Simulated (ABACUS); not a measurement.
## Single-point calculation of As (part 1 of 3)

- system: As (1 atom in the cell)
- method: Kohn-Sham DFT of a periodic cell, HSE-type, PseudoDojo NC SR 0.4.1 PBE standard, no spin polarisation (ABACUS 3.10.1)

The structure derives from a Materials Project entry. It belongs to a series of runs on one base structure; here: exact_exchange_share = 0.1.

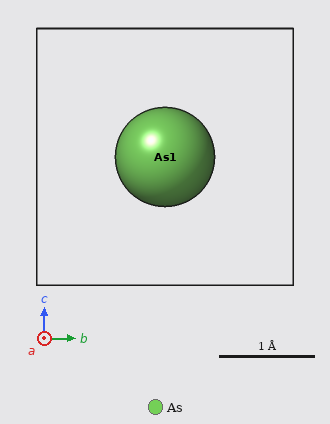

The input geometry (ball-and-stick view of the cell of the calculation, along the a axis; atoms are numbered from 1 in the order of the input). An atom can appear more than once, as a periodic image.

**Input**
```
INPUT_PARAMETERS
suffix              As
calculation         scf
basis_type          lcao
pseudo_dir          ./
orbital_dir         ./
symmetry            1
dft_functional      hse
ecutwfc             100
pseudo_rcut         7
nspin               1
nbands              12
ks_solver           genelpa
smearing_method     fd
smearing_sigma      0.00367493
scf_thr             1e-07
scf_nmax            100
mixing_type         broyden
mixing_beta         0.7
exx_hybrid_alpha    0.1
exx_hse_omega       0.11
exx_separate_loop   1
scf_ene_thr         1e-05
exx_pca_threshold   0.001
out_mul             1
```

**File STRU**
```
ATOMIC_SPECIES
As 74.9216 As.upf

NUMERICAL_ORBITAL
As_confined-atom_7au_2s2p2d.orb

LATTICE_CONSTANT
1.8897261246

LATTICE_VECTORS
2.7036817444 0.0000000000 0.0000000000
0.0000000000 2.7036817444 0.0000000000
0.0000000000 0.0000000000 2.7036817444

ATOMIC_POSITIONS
Direct

As
0.0
1
0.5000000000 0.5000000000 0.5000000000 1 1 1
```

**File KPT**
```
K_POINTS
0
Gamma
4 4 4 0 0 0
```

Launch command:
```bash
OMP_NUM_THREADS=8 abacus > log
```

**Output**
```
ABACUS v3.10.1

               Atomic-orbital Based Ab-initio Computation at UStc

 ------------------------------------------------------------------------------------

 READING GENERAL INFORMATION
                           global_out_dir = OUT.As/
                           global_in_card = INPUT
                               pseudo_dir = ./
                              orbital_dir = ./
                                    DSIZE = 1
                                    GSIZE = 1

 READING UNITCELL INFORMATION
                                    ntype = 1
                  lattice constant (Bohr) = 1.88973
              lattice constant (Angstrom) = 1

 READING ATOM TYPE 1
                               atom label = As
                      L=0, number of zeta = 2
                      L=1, number of zeta = 2
                      L=2, number of zeta = 2
             number of atom for this type = 1

                        TOTAL ATOM NUMBER = 1
DIRECT COORDINATES
    atom                   x                   y                   z     mag                  vx                  vy                  vz
taud_As1            0.5000000000        0.5000000000        0.5000000000  0.0000        0.0000000000        0.0000000000        0.0000000000

                          Volume (Bohr^3) = 133.372
                             Volume (A^3) = 19.7636

 Lattice vectors: (Cartesian coordinate: in unit of a_0)
             +2.70368                  +0                  +0
                   +0            +2.70368                  +0
                   +0                  +0            +2.70368
 Reciprocal vectors: (Cartesian coordinate: in unit of 2 pi/a_0)
            +0.369866                  -0                  +0
                   -0           +0.369866                  -0
                   +0                  -0           +0.369866
 The esolver type has been set to : ksdft_lcao

                PAO radial cut off (Bohr) = 7

 Read in pseudopotential file is As.upf
                     pseudopotential type = NC
          exchange-correlation functional = PBE
                 nonlocal core correction = 1
                        valence electrons = 15
                                     lmax = 2
                           number of zeta = 3
                     number of projectors = 6
                           L of projector = 0
                           L of projector = 0
                           L of projector = 1
                           L of projector = 1
                           L of projector = 2
                           L of projector = 2
 XC functional updated to : hse
          exchange-correlation functional = HSE
     initial pseudo atomic orbital number = 9

 SETUP THE ELECTRONS NUMBER
            electron number of element As = 15
      total electron number of element As = 15
            AUTOSET number of electrons:  = 15
                           occupied bands = 8
                                   NLOCAL = 18
                                   NBANDS = 12
                                   NBANDS = 12
                                   NLOCAL = 18

%%%%%%%%%%%%%%%%%%%%%%%%%%%%%%%%%%%%%%%%%%%%%%%%%%%%%%%%%%%%%%%%%%%%%%%%%%%%%%%%%%%%%%%%%%%%%%%%%%%%%%%%%%
 Warning: the number of valence electrons in pseudopotential > 5 for As: [Ar] 3d10 4s2 4p3
 Pseudopotentials with additional electrons can yield (more) accurate outcomes, but may be less efficient.
 If you're confident that your chosen pseudopotential is appropriate, you can safely ignore this warning.
%%%%%%%%%%%%%%%%%%%%%%%%%%%%%%%%%%%%%%%%%%%%%%%%%%%%%%%%%%%%%%%%%%%%%%%%%%%%%%%%%%%%%%%%%%%%%%%%%%%%%%%%%%

 SETUP THE PLANE WAVE BASIS
 energy cutoff for charge/potential (unit:Ry) = 400
            fft grid for charge/potential = [ 36, 36, 36 ]
                        fft grid division = [ 4, 4, 4 ]
        big fft grid for charge/potential = [ 9, 9, 9 ]
                                     nbxx = 729
                                     nrxx = 46656

 SETUP PLANE WAVES FOR CHARGE/POTENTIAL
                    number of plane waves = 17941
                         number of sticks = 829

 PARALLEL PW FOR CHARGE/POTENTIAL
     PROC   COLUMNS(POT)             PW
        1            829          17941
 --------------- sum -------------------
        1            829          17941
                            number of |g| = 222
                                  max |g| = 36.1154
                                  min |g| = 0

----------- Double Check Mixing Parameters Begin ------------
mixing_type: broyden
mixing_beta: 0.7
mixing_gg0: 1
mixing_gg0_min: 0.1
mixing_ndim: 8
----------- Double Check Mixing Parameters End ------------

 LATTICE VECTORS: (CARTESIAN COORDINATE: IN UNIT OF A0)
             +2.70368                  +0                  +0
                   +0            +2.70368                  +0
                   +0                  +0            +2.70368
                       right hand lattice = 1
                                   NORM_A = 2.70368
                                   NORM_B = 2.70368
                                   NORM_C = 2.70368
                           ALPHA (DEGREE) = 90
                           BETA  (DEGREE) = 90
                           GAMMA (DEGREE) = 90

 The lattice vectors have been changed (STRU_SIMPLE.cif)

(for optimal symmetric configuration:)
                             BRAVAIS TYPE = 1
                     BRAVAIS LATTICE NAME = 01. Cubic P (simple)
                                    ibrav = 1
                                    IBRAV = 1
                                  BRAVAIS = SIMPLE CUBIC
                       LATTICE CONSTANT A = 2.70368
Original cell was already a primitive cell.
                        ROTATION MATRICES = 48
              PURE POINT GROUP OPERATIONS = 48
                   SPACE GROUP OPERATIONS = 48
                              POINT GROUP = O_h
               POINT GROUP IN SPACE GROUP = O_h

 SETUP K-POINTS
                                    nspin = 1
                   Input type of k points = Monkhorst-Pack(Gamma)
                                   nkstot = 64
                       right hand lattice = 1
(for reciprocal lattice: )
                             BRAVAIS TYPE = 1
                     BRAVAIS LATTICE NAME = 01. Cubic P (simple)
                                    ibrav = 1
                       right hand lattice = 1
(for k-lattice: )
                             BRAVAIS TYPE = 1
                     BRAVAIS LATTICE NAME = 01. Cubic P (simple)
                                    ibrav = 1
                       right hand lattice = 1
                        ROTATION MATRICES = 48
                               nkstot_ibz = 10
K-POINTS REDUCTION ACCORDING TO SYMMETRY
     IBZ    DIRECT_X    DIRECT_Y    DIRECT_Z  WEIGHT  ibz2bz
       1  0.00000000  0.00000000  0.00000000  0.0156       0
       2  0.25000000  0.00000000  0.00000000  0.0938       1
       3  0.50000000  0.00000000  0.00000000  0.0469       2
       4  0.25000000  0.25000000  0.00000000  0.1875       5
       5  0.50000000  0.25000000  0.00000000  0.1875       6
       6  0.50000000  0.50000000  0.00000000  0.0469      10
       7  0.25000000  0.25000000  0.25000000  0.1250      21
       8  0.50000000  0.25000000  0.25000000  0.1875      22
       9  0.50000000  0.50000000  0.25000000  0.0938      26
      10  0.50000000  0.50000000  0.50000000  0.0156      42

                               nkstot now = 10
[... K-POINTS DIRECT COORDINATES: 10 rows ...]

           k-point number in this process = 10
       minimum distributed K point number = 10
[... stars of the k points ...]

[... K-POINTS CARTESIAN COORDINATES: 10 rows ...]

[... K-POINTS DIRECT COORDINATES: 10 rows ...]

 SETUP PLANE WAVES FOR WAVE FUNCTIONS
     energy cutoff for wavefunc (unit:Ry) = 100
              fft grid for wave functions = [ 36, 36, 36 ]
                    number of plane waves = 2969
                         number of sticks = 249

 PARALLEL PW FOR WAVE FUNCTIONS
     PROC   COLUMNS(POT)             PW
        1            249           2969
 --------------- sum -------------------
        1            249           2969

 SET NONLOCAL PSEUDOPOTENTIAL PROJECTORS
 max number of nonlocal projetors among all species is 6

 Auxiliary basis functions
		As		5 s		4 p		5 d		3 f		3 g

 -------------------------------------------
 SELF-CONSISTENT
 -------------------------------------------

 SETUP SEARCHING RADIUS FOR PROGRAM TO SEARCH ADJACENT ATOMS
                  longest orb rcut (Bohr) = 7
   longest nonlocal projector rcut (Bohr) = 1.82
                     search radius (Bohr) = 17.6
              searching radius is (Bohr)) = 17.6
         searching radius unit is (Bohr)) = 1.89
                         PeriodicBoundary = 1
                        Radius(unit:lat0) = 9.34
                                   glayer = [ 5, 5, 5 ]
                             glayer_minus = [ 4, 4, 4 ]

Find the coordinate range of the input atom(unit:lat0).
                                  min_tau = [ -9.46, -9.46, -9.46 ]
                                  max_tau = [ 12.2, 12.2, 12.2 ]
                                BoxNumber = [ 9, 9, 9 ]

 SETUP EXTENDED REAL SPACE GRID FOR GRID INTEGRATION
                          real space grid = [ 36, 36, 36 ]
                 big cell numbers in grid = [ 9, 9, 9 ]
             meshcell numbers in big cell = [ 4, 4, 4 ]
                        extended fft grid = [ 13, 13, 13 ]
                dimension of extened grid = [ 36, 36, 36 ]
                            UnitCellTotal = 125
              Atom number in sub-FFT-grid = 1
    Local orbitals number in sub-FFT-grid = 18
                                ParaV.nnr = 30132
                                 init_chg = atomic

 LCAO ALGORITHM --------------- ION=   1  ELEC=   1--------------------------------
 DeltaE_womix = -2881.74 eV

 Density error is 0.0155123547495
----------------------------------------------------------
     Energy           Rydberg                 eV
----------------------------------------------------------
 E_KohnSham     -212.0832631842      -2885.5408297392
 E_Harris       -212.3621657801      -2889.3354942300
 E_Fermi        0.9046207390         12.3079965790
----------------------------------------------------------

 LCAO ALGORITHM --------------- ION=   1  ELEC=   2--------------------------------
 DeltaE_womix = 0.379157 eV

 Density error is 0.00530087234058
----------------------------------------------------------
     Energy           Rydberg                 eV
----------------------------------------------------------
 E_KohnSham     -212.0834417552      -2885.5432593220
 E_Harris       -212.1112857339      -2885.9220960874
 E_Fermi        0.9028449471         12.2838356908
----------------------------------------------------------

 LCAO ALGORITHM --------------- ION=   1  ELEC=   3--------------------------------
 DeltaE_womix = -0.236873 eV

 Density error is 0.000504845169646
----------------------------------------------------------
     Energy           Rydberg                 eV
----------------------------------------------------------
 E_KohnSham     -212.0834480911      -2885.5433455259
 E_Harris       -212.0660429327      -2885.3065361977
 E_Fermi        0.9033133236         12.2902082807
----------------------------------------------------------

 LCAO ALGORITHM --------------- ION=   1  ELEC=   4--------------------------------
 DeltaE_womix = -0.0194642 eV

 Density error is 6.12383084815e-05
----------------------------------------------------------
     Energy           Rydberg                 eV
----------------------------------------------------------
 E_KohnSham     -212.0834483784      -2885.5433494348
 E_Harris       -212.0820179757      -2885.5238878084
 E_Fermi        0.9036944888         12.2953942984
----------------------------------------------------------

 LCAO ALGORITHM --------------- ION=   1  ELEC=   5--------------------------------
 DeltaE_womix = -0.00167001 eV

 Density error is 4.29658014016e-06
----------------------------------------------------------
     Energy           Rydberg                 eV
----------------------------------------------------------
 E_KohnSham     -212.0834483807      -2885.5433494662
 E_Harris       -212.0833256388      -2885.5416794767
 E_Fermi        0.9037418472         12.2960386426
----------------------------------------------------------

 LCAO ALGORITHM --------------- ION=   1  ELEC=   6--------------------------------
 DeltaE_womix = 0.000364893 eV

 Density error is 5.88357961036e-07
----------------------------------------------------------
     Energy           Rydberg                 eV
----------------------------------------------------------
 E_KohnSham     -212.0834483806      -2885.5433494648
 E_Harris       -212.0834751996      -2885.5437143564
 E_Fermi        0.9037455789         12.2960894159
----------------------------------------------------------

 LCAO ALGORITHM --------------- ION=   1  ELEC=   7--------------------------------
 DeltaE_womix = -5.56844e-10 eV

 Density error is 1.34267307732e-08
----------------------------------------------------------
     Energy           Rydberg                 eV
----------------------------------------------------------
 E_KohnSham     -212.0834483806      -2885.5433494654
 E_KS(sigma->0) -212.0831226850      -2885.5389181484
 E_Harris       -212.0834478018      -2885.5433415904
 E_band         -15.4754968112       -210.5549360135
 E_one_elec     -95.8404734432       -1303.9765378447
 E_Hartree      56.2288871297        765.0332571633
 E_xc           -47.5221617686       -646.5721813306
 E_Ewald        -124.9490489073      -1700.0190248195
 E_entropy(-TS) -0.0006513913        -0.0088626339
 E_descf        0.0000000000         0.0000000000
 E_exx          0.0000000000         0.0000000000
 E_Fermi        0.9037449594         12.2960809866
----------------------------------------------------------

 LCAO ALGORITHM --------------- ION=   1  ELEC=   1--------------------------------
 DeltaE_womix = 31.3359 eV

 Density error is 0.00684168931631
----------------------------------------------------------
     Energy           Rydberg                 eV
```

Timing: the HSE-type single point behind this needed 33 s of wall time on 8 threads of Intel Xeon 6975P-C (Granite Rapids). The host was shared with other jobs, which can slow a run.
